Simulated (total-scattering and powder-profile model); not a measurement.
# SeO₂: the same powder, randomly packed and textured

SeO₂, orthorhombic, space group Pmc2₁ (No. 26), with a = 5.098 Å, b = 4.501 Å and c = 15.102 Å (computed by DFT). The lines were simulated for Cu Kα₁ and Kα₂ radiation, once for crystallites that point in all directions alike and once for a sample with a preferred orientation. Lines that stand closer than their width are drawn as one, and each pattern is scaled to its own strongest.

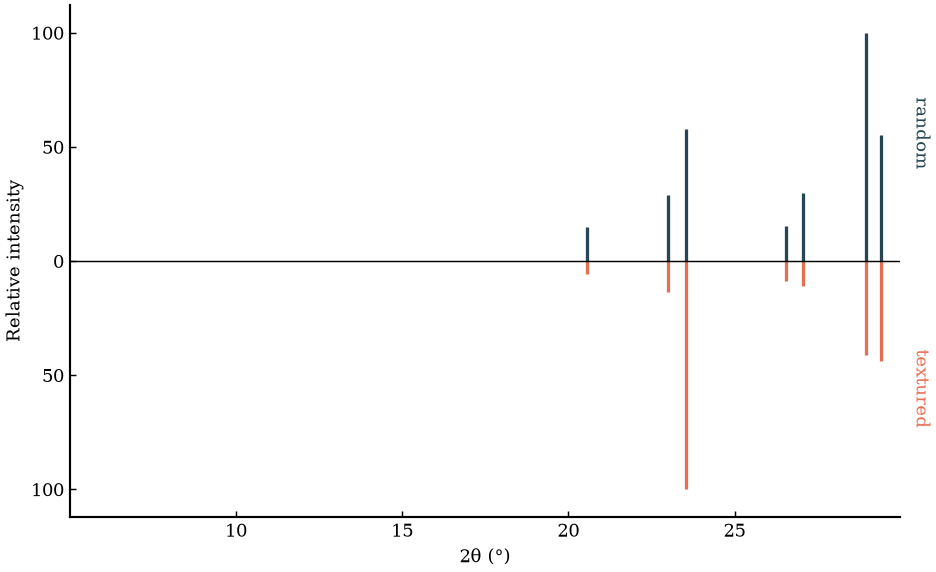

(112) at 29.0° changes most, from 100 % to 41 % of the strongest peak. The texture follows the March–Dollase function with parameter 0.7, under 1: crystallites lie mostly with (001) planes parallel to the sample's surface, as plates do, and reflections of planes near to them gain. All lines stay in place. Only the intensities mislead, for instance when they are used to find atomic positions or phase fractions. The structure is taken as given: this run doesn't tell whether it is the form that the compound takes at room conditions.
